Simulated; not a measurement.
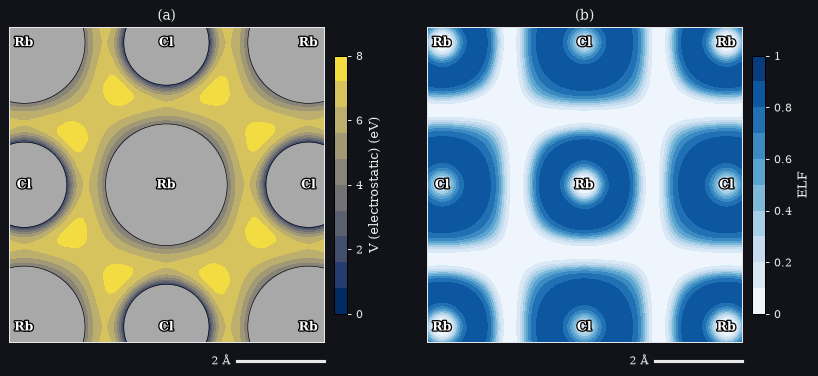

Figure. RbCl. (a) electrostatic potential (local pseudopotential plus Hartree) felt by an electron; (b) electron localisation function on the (001) plane of the conventional cell. Grey discs cover the atomic cores in the potential map.

Space group Fm-3m.

All numbers below come from DFT PBEsol, scalar-relativistic, plane waves, PAW.

Core electrons are frozen (PAW), and the valence fields are smoothed inside the atomic spheres.

Input

```
crystal:
  lattice:
    - [0.0, 3.274, 3.274]
    - [3.274, 0.0, 3.274]
    - [3.274, 3.274, 0.0]
  atoms:
    - { symbol: Rb, position: [0.0, 0.0, 0.0] }
    - { symbol: Cl, position: [0.5, 0.5, 0.5] }
basis:
  ecutwfc: 420
kpoints:
  mp_grid: { grid: [8, 8, 8] }
hamiltonian:
  xc: pbesol
scf:
  occupations: { method: gaussian, width: 0.05 }
output:
  forces: true
  stress: true
  eigenvalues: true
  write_density: true
  write_potential: true
  elf: true
  volumetric_format: npy
```

Command:

```sh
dft run input.yaml --threads 1 --pin off --max-ram 2048MiB --backend cpu --events-out ev --progress --plain --runs-dir out
```

Below, planes, directions and counts refer to the conventional cell (a = 6.55 Å, b = 6.55 Å, c = 6.55 Å, α = 90.00°, β = 90.00°, γ = 90.00°).

Q: Interpret the plot.

A: The plane passes through Rb and Cl nuclei.
Rb–Cl (3.27 Å): the ELF is about 0.05 at the midpoint; a largely ionic contact.
The features right at Rb lie inside the PAW spheres, where the map follows smoothed inner orbitals and isn't to be read closely.
Outside the cores the potential energy rises away from the atoms and is highest about 1.7 Å from the nearest atoms; its zero is arbitrary.

Run time: the PBEsol single point behind this (2 atoms in its input) needed 2.1 s on one thread of AMD EPYC 7R43 (Zen 3). The host was shared with other jobs. The program was a development build.
